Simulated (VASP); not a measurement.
# ZnO: infrared lines

Zincite (ZnO, space group P6₃mc, No. 186), with a = 3.195 Å and c = 5.165 Å. Zone-centre modes computed with LDA in VASP (12 × 12 × 8 k-points), at the computed lattice constants. Each line is drawn with a width of 12 cm⁻¹, chosen for the plot; the lines are those of transverse modes, and the longitudinal ones of polar modes lie higher.

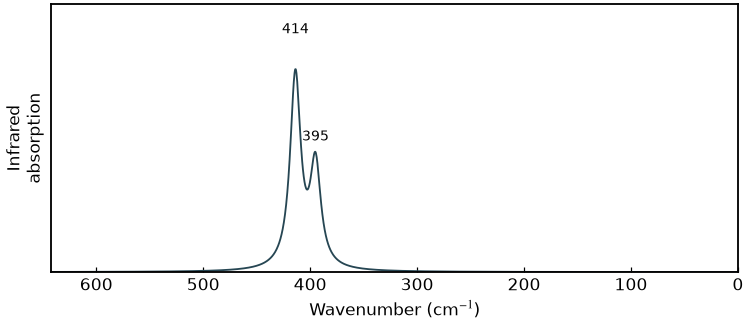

The primitive cell has four atoms, so there are 9 optical modes at the zone centre; they fall on six frequencies. In the infrared spectrum the mode at 413.8 cm⁻¹ is the strongest.

The run (VASP, DFPT phonons and dielectric response, LDA, ZnO, 4 atoms, k-mesh 12×12×8, cutoff 560 eV) took 4.7 min on 8 MPI ranks of Intel Xeon Platinum 8488C (Sapphire Rapids), shared host.
